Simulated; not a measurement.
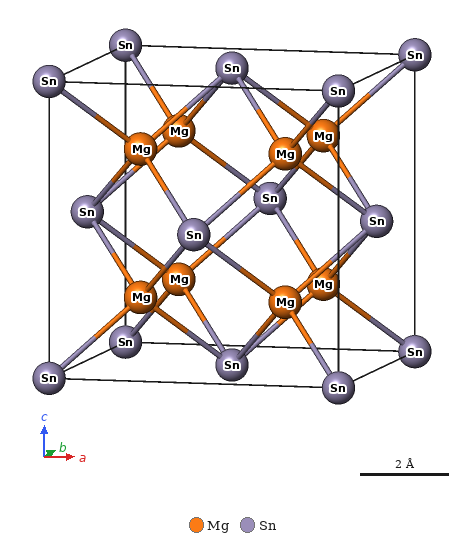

The structure as given in the input (ball-and-stick view of the cell 4 times as large as that of the calculation, set on its symmetry axes, seen slightly off an axis). Near neighbours in the crystal (not all of them lie inside the picture): Mg has 4 Sn at 2.98 Å; Sn has 8 Mg at 2.98 Å.

# Mg₂Sn: phonon calculation

The run: phonon calculation of Mg₂Sn (Fm-3m, 3 atoms in the cell). Method and program: DFT, r2SCAN, PAW with the program's default frozen-core files, scalar-relativistic; harmonic phonons by finite displacements, no spin polarisation.

The structure derives from an entry of the Crystallography Open Database. It belongs to a series of runs on one base structure; here: zone-centre phonons by PAW under -2 GPa.

### Input
```yaml
crystal:
  lattice:
    - [3.43544954301, 3.43544954301, 0.0]
    - [-3.43544954301, 3.43544954301, 0.0]
    - [0.0, 3.43544954301, 3.43544954301]
  atoms:
    - { symbol: Mg, position: [0.25, 0.75, 0.5] }
    - { symbol: Mg, position: [0.75, 0.25, 0.5] }
    - { symbol: Sn, position: [0.0, 0.0, 0.0] }
kpoints:
  mp_grid: { grid: [10, 10, 10] }
scf:
  occupations: { method: fixed }
hamiltonian:
  xc: r2scan
  pseudopotentials: { kind: paw }
phonons:
  supercell: [1, 1, 1]
```

Launch command:
```bash
dft run input.yaml --threads 1 --pin off --max-ram 3072MiB --backend cpu --events-out ev --progress --plain --runs-dir out
```

### Log
```
Engine: dft, x86_64-unknown-linux-gnu
Pseudopotentials: kind: paw
Pseudopotential: Mg, paw, valence charge 10, recommended cutoff 500 eV (meta_gga), Mg.paw
Pseudopotential: Sn, paw, valence charge 14, recommended cutoff 500 eV (meta_gga), Sn.paw
Functional definition: r2SCAN
  parameter k0 = 0.174
  parameter k1 = 0.065
  parameter a1 = 4.9479
  exchange = r2scan_x(k0 = k0, k1 = k1, a1 = a1)
  correlation = r2scan_c
Crystal: 3 atoms, lattice volume = 81.093 Å³
Basis set: ecut = 500 eV, 2085 PW (Γ), exchange–correlation on 180×180×180 points (125 copies of the dense FFT grid, shifted against one another)
Bands: 21, of which v1, the nominal top of the filled ones, is band 17 counted from 1 (16 counted from 0)
Symmetry: 48 space group operations
k-points: 47 of 1000
Non-local potential: Mg, projectors of the file, l = 0: 3, l = 1: 2, l = 2: 1
Non-local potential: Sn, projectors of the file, l = 0: 2, l = 1: 2, l = 2: 2, l = 3: 2
PAW form: soft (Blöchl's): semilocal exchange-correlation on the pseudo side does not see the compensation charge
PAW frozen core: Mg, regenerated for the run's functional (the file was generated under x = pbe(κ = 0.804, μ = 0.2195149727645171), c = pbe(β = 0.06672455060314922))
PAW frozen core: Sn, regenerated for the run's functional (the file was generated under x = pbe(κ = 0.804, μ = 0.2195149727645171), c = pbe(β = 0.06672455060314922))
PAW one-centre angular grid: Mg, 302 points (default); XC on 224 Gauss nodes
PAW one-centre angular grid: Sn, 590 points (default); XC on 249 of its mesh's 2787 points in the sphere
Initial density: superposition of atomic densities (neutral atoms: chi_scale 0, normalization atom), corrected by the library's trained network
Initial wavefunctions: pseudopotential atomic-orbital guess
Functional: x = r2scan, c = r2scan; τ floored in thin density (d = 2e-4 eV/Å³)
SCF iter   1: F=—  HF=-9892.191181 eV  |F-HF|=—  |Δ(HF+E_count)|=         —  Δρ=5.64e-3  dr2=1.01e-2  dr2_τ=4.71e-3  ethr=1.77e-3  ⟨swp⟩=5.0  Hψ=3988  notcnv=0  defer=71
preconditioner: auto → none  [insulator: Δε(μ)=0.049 eV  Ē_g=7.055 eV  n_scr=14 (ndim 8)  ℏωp=11.7 eV  f_vac=0.044  ε∞_Penn≈3.7]
SCF iter   2: F=—  HF=-9892.212128 eV  |F-HF|=—  |Δ(HF+E_count)|=   2.09e-2  Δρ=1.88e-3  dr2=1.81e-3  dr2_τ=4.91e-5  ethr=2.97e-5  ⟨swp⟩=3.0  Hψ=2360  notcnv=0  defer=87
SCF iter   3: F=—  HF=-9892.212572 eV  |F-HF|=—  |Δ(HF+E_count)|=   4.44e-4  Δρ=3.44e-4  dr2=1.04e-4  dr2_τ=4.65e-6  ethr=5.33e-6  ⟨swp⟩=2.0  Hψ=1887  notcnv=0  defer=87
SCF iter   4: F=—  HF=-9892.212606 eV  |F-HF|=—  |Δ(HF+E_count)|=   3.40e-5  Δρ=1.08e-4  dr2=8.87e-6  dr2_τ=8.46e-8  ethr=3.05e-7  ⟨swp⟩=2.0  Hψ=1496  notcnv=0  defer=84
SCF iter   5: F=—  HF=-9892.212606 eV  |F-HF|=—  |Δ(HF+E_count)|=   5.37e-7  Δρ=1.73e-5  dr2=3.12e-7  dr2_τ=1.05e-8  ethr=2.61e-8  ⟨swp⟩=2.0  Hψ=1410  notcnv=0  defer=3
SCF iter   6: F=—  HF=-9892.212605 eV  |F-HF|=—  |Δ(HF+E_count)|=   1.08e-6  Δρ=3.76e-6  dr2=5.59e-9  dr2_τ=4.40e-10  ethr=9.17e-10  ⟨swp⟩=2.0  Hψ=1410  notcnv=0
SCF iter   7: F=—  HF=-9892.212605 eV  |F-HF|=—  |Δ(HF+E_count)|=   1.52e-8  Δρ=3.81e-7  dr2=2.35e-10  dr2_τ=6.11e-12  ethr=1.64e-11  ⟨swp⟩=2.0  Hψ=1786  notcnv=0
SCF iter   8: F=-9892.212605 eV  HF=-9892.212605 eV  |F-HF|=0.00e0  |Δ(HF+E_count)|=  3.64e-11  Δρ=4.52e-8  dr2=3.00e-12  dr2_τ=1.56e-14  ethr=1.00e-12  ⟨swp⟩=7.0  Hψ=4481  notcnv=0
SCF 1 converged in 8 iterations: F = -9892.212605 eV  dr2 = 3.00e-12
  greatest PAW one-centre occupation: 1.000 electrons in one spin orbital (limit 2), on the Mg atom at site 1 (counted from 0), in its partial waves of l = 0
Initial density: handed on by an earlier stage of this run
Initial wavefunctions: those handed on with the density
iter 1 solved again at ethr=1.00e-12 eV; its pass at ethr=3.10e-3 eV (dr2=3.01e-12 eV) is discarded
SCF iter   1: F=—  HF=-9892.212605 eV  |F-HF|=—  |Δ(HF+E_count)|=         —  Δρ=4.52e-8  dr2=2.99e-12  dr2_τ=1.54e-14  ethr=1.00e-12  ⟨swp⟩=2.1  Hψ=3971  notcnv=0
preconditioner: auto → none  [insulator: Δε(μ)=0.113 eV  Ē_g=7.054 eV  n_scr=14 (ndim 8)  ℏωp=11.7 eV  f_vac=0.039  ε∞_Penn≈3.7]
SCF iter   2: F=-9892.212605 eV  HF=-9892.212605 eV  |F-HF|=3.64e-12  |Δ(HF+E_count)|=    0.00e0  Δρ=2.01e-8  dr2=2.50e-13  dr2_τ=6.33e-15  ethr=1.00e-12  ⟨swp⟩=4.0  Hψ=2573  notcnv=0
SCF 2 converged in 2 iterations: F = -9892.212605 eV  dr2 = 2.50e-13
Symmetry: 8 space group operations
k-points: 102 of 1000 (time reversal used)
iter 1 solved again at ethr=8.88e-8 eV; its pass at ethr=3.10e-3 eV (dr2=3.02e-5 eV) is discarded
SCF iter   1: F=—  HF=-9892.212593 eV  |F-HF|=—  |Δ(HF+E_count)|=         —  Δρ=4.77e-5  dr2=4.02e-6  dr2_τ=6.95e-8  ethr=8.88e-8  ⟨swp⟩=3.0  Hψ=9895  notcnv=0  defer=192
SCF iter   2: F=—  HF=-9892.212593 eV  |F-HF|=—  |Δ(HF+E_count)|=   7.90e-7  Δρ=1.85e-5  dr2=2.46e-7  dr2_τ=2.14e-8  ethr=1.18e-8  ⟨swp⟩=2.0  Hψ=3060  notcnv=0  defer=41
SCF iter   3: F=—  HF=-9892.212592 eV  |F-HF|=—  |Δ(HF+E_count)|=   2.81e-7  Δρ=7.73e-6  dr2=4.22e-8  dr2_τ=1.99e-9  ethr=7.23e-10  ⟨swp⟩=2.0  Hψ=3027  notcnv=0  defer=1
SCF iter   4: F=—  HF=-9892.212592 eV  |F-HF|=—  |Δ(HF+E_count)|=   6.84e-8  Δρ=1.52e-6  dr2=1.26e-9  dr2_τ=4.89e-11  ethr=1.24e-10  ⟨swp⟩=3.0  Hψ=3594  notcnv=0  defer=1
SCF iter   5: F=—  HF=-9892.212592 eV  |F-HF|=—  |Δ(HF+E_count)|=   2.90e-9  Δρ=1.58e-7  dr2=1.07e-11  dr2_τ=1.17e-12  ethr=3.71e-12  ⟨swp⟩=3.0  Hψ=4030  notcnv=0  defer=1
SCF iter   6: F=-9892.212592 eV  HF=-9892.212592 eV  |F-HF|=3.64e-12  |Δ(HF+E_count)|=  7.28e-12  Δρ=1.70e-8  dr2=2.19e-13  dr2_τ=2.73e-14  ethr=1.00e-12  ⟨swp⟩=6.0  Hψ=8972  notcnv=0
SCF 3 converged in 6 iterations: F = -9892.212592 eV  dr2 = 2.19e-13
Symmetry: 4 space group operations
k-points: 171 of 1000 (time reversal used)
iter 1 solved again at ethr=5.98e-9 eV; its pass at ethr=3.10e-3 eV (dr2=2.03e-6 eV) is discarded
SCF iter   1: F=—  HF=-9892.212595 eV  |F-HF|=—  |Δ(HF+E_count)|=         —  Δρ=3.26e-5  dr2=1.77e-6  dr2_τ=4.95e-8  ethr=5.98e-9  ⟨swp⟩=3.0  Hψ=17562  notcnv=0  defer=183
preconditioner: auto → none  [insulator: Δε(μ)=0.110 eV  Ē_g=7.054 eV  n_scr=14 (ndim 8)  ℏωp=11.7 eV  f_vac=0.039  ε∞_Penn≈3.7]
SCF iter   2: F=—  HF=-9892.212595 eV  |F-HF|=—  |Δ(HF+E_count)|=   1.54e-7  Δρ=1.25e-5  dr2=1.14e-7  dr2_τ=8.84e-9  ethr=5.20e-9  ⟨swp⟩=2.0  Hψ=5080  notcnv=0  defer=183
SCF iter   3: F=—  HF=-9892.212595 eV  |F-HF|=—  |Δ(HF+E_count)|=   1.09e-7  Δρ=5.02e-6  dr2=1.63e-8  dr2_τ=1.00e-9  ethr=3.35e-10  ⟨swp⟩=2.0  Hψ=5076  notcnv=0  defer=183
SCF iter   4: F=—  HF=-9892.212595 eV  |F-HF|=—  |Δ(HF+E_count)|=   3.08e-8  Δρ=1.36e-6  dr2=1.03e-9  dr2_τ=4.14e-11  ethr=4.78e-11  ⟨swp⟩=3.0  Hψ=6421  notcnv=0  defer=184
SCF iter   5: F=—  HF=-9892.212595 eV  |F-HF|=—  |Δ(HF+E_count)|=   2.50e-9  Δρ=1.35e-7  dr2=9.69e-12  dr2_τ=4.43e-13  ethr=3.03e-12  ⟨swp⟩=2.5  Hψ=5865  notcnv=0  defer=183
SCF iter   6: F=-9892.212595 eV  HF=-9892.212595 eV  |F-HF|=5.46e-12  |Δ(HF+E_count)|=  1.27e-11  Δρ=2.67e-8  dr2=2.61e-13  dr2_τ=2.56e-14  ethr=1.00e-12  ⟨swp⟩=6.1  Hψ=15168  notcnv=0
SCF 4 converged in 6 iterations: F = -9892.212595 eV  dr2 = 2.61e-13
  greatest PAW one-centre occupation: 1.000 electrons in one spin orbital (limit 2), on the Mg atom at site 0 (counted from 0), in its partial waves of l = 0
SCF converged after 2 iterations
Free energy (F): -9892.212605 eV
Harris-Foulkes:  -9892.212605 eV  (|F-HF|=3.64e-12)
Internal energy: -9892.212605 eV  (E = F + TS)
E sigma→0 (E₀):  -9892.212605 eV
Fermi energy:    6.478350 eV
--- Per-component energies (eV) ---
  E_band       = -880.435945
  E_kinetic    = 336.687903
  E_local      = -4459.503079  (includes V_loc(G=0)·N_el)
  E_nonlocal   = 159.023462
  E_hartree    = 1854.467571
  E_xc         = -427.293272
  E_vxc        = -181.270725  (∫ρ·V_xc dr)
  E_paw        = -4754.793244  (= ΣΔE_a)
  E_vpaw       = -456.065925  (= ΣTr[D̂ρ^β])
  E_aug_tail   = -0.000002  (compensation charges beyond the density's cutoff)
  E_vtau       = 11.757276  (kinetic-family band-sum trace: ∫τ·v_τ [+ j·A + Jᵃ·Aᵃ] dr)
  E_ewald      = -2601.484847
  E_core_change = 0.682904  (= ΣΔE_core)
  E_smearing   = -0.000000  (= −TS)
  E_closure    = -0.000000  (closes the sum)
  Σ components = -9892.212605   (vs F -9892.212605, Δ=0.00e0)
--- Forces (eV/Å), atoms counted from 1 ---
  atom   1  Mg    -0.00000000     0.00000000     0.00000000
  atom   2  Mg     0.00000000     0.00000000    -0.00000000
  atom   3  Sn     0.00000000     0.00000000     0.00000000
  max |Σ_I F_I| component: 1.50e-17 eV/Å
--- Band table (eV; the first three rows and the last of 47) ---
  k-point 0: bands = ["-73.1281", "-73.1272", "-38.2274", "-38.2274", "-38.2274", "-38.2212", "-38.2212", "-38.2212", "-15.0177", "-15.0177", "-15.0177", "-14.9786", "-14.9786", "-2.7849", "6.4783", "6.4783", "6.4783", "8.2025", "8.8082", "8.8082", "8.8082"]
  k-point 1: bands = ["-73.1281", "-73.1272", "-38.2274", "-38.2274", "-38.2267", "-38.2219", "-38.2211", "-38.2211", "-15.0181", "-15.0171", "-15.0171", "-14.9788", "-14.9784", "-2.6754", "5.6941", "6.0735", "6.0735", "8.3690", "9.0040", "9.3862", "9.3862"]
  k-point 2: bands = ["-73.1280", "-73.1272", "-38.2276", "-38.2276", "-38.2248", "-38.2238", "-38.2210", "-38.2210", "-15.0189", "-15.0155", "-15.0155", "-14.9793", "-14.9776", "-2.3565", "4.4904", "5.3972", "5.3972", "7.6593", "8.8720", "10.5480", "10.5480"]
  k-point 46: bands = ["-73.1276", "-73.1276", "-38.2282", "-38.2281", "-38.2243", "-38.2243", "-38.2206", "-38.2205", "-15.0162", "-15.0160", "-15.0116", "-14.9792", "-14.9769", "-1.0579", "2.5257", "2.9154", "4.0864", "9.0031", "9.2972", "10.2686", "10.5863"]
--- Phonons: 2 displaced members + reference (amplitude 0.0025 Å, Σ member SCF iterations 12) ---
  symmetry images taken by strict's conditions (phonons.symmetry_images: auto; settled by no image being taken that strict refuses)
  ASR residual: 2.235e-4 → 0.000e0 eV/Å²; symmetrization residual: 8.252e-5 eV/Å²
  largest component of a force at the reference: 2.1e-17 eV/Å
  ASR residual per site (eV/Å²): 2.24e-4 2.24e-4 1.05e-4
  Γ frequencies (cm⁻¹): 0.00 0.00 0.00 176.38 176.38 176.38 210.12 210.12 210.12
  density of states and harmonic sums: on the 16×16×18 q-mesh, interpolated from the force constants of a 1×1×1 supercell (no non-analytic term)
  largest difference from the sums on the solved wave vectors: F 5.82e-1 eV, S 8.40e-4 and C_V 2.58e-4 eV/K
  zero-point energy: 0.083849 eV/cell   skipped modes (ω ≤ 0): 3   left out of the sums: 7.23e-5 of the cell's modes: C_V's classical limit lies that fraction below 3 k_B per atom; for a crystal, a wire or a layer, F and S can be off by more, and a phonons.interpolated_qmesh denser along its periods is the remedy for the sampling
```

### Key numbers

| quantity | value |
| --- | --- |
| outcome | converged |
| space group (tolerance 0.01 Å) | Fm-3m (225) |
| electrons treated | 34 |
| free energy | −9892.2126 eV |
| Fermi energy | 6.478 eV |
| gap on the k-point mesh | 0.11 eV |
| largest force (length of the vector) | under 0.001 eV/Å |
| hardware | 1 thread of Intel Xeon (Granite Rapids), 64 GiB of memory available, shared host |
| wall time | 39 s |
| peak memory | 0.98 GiB |
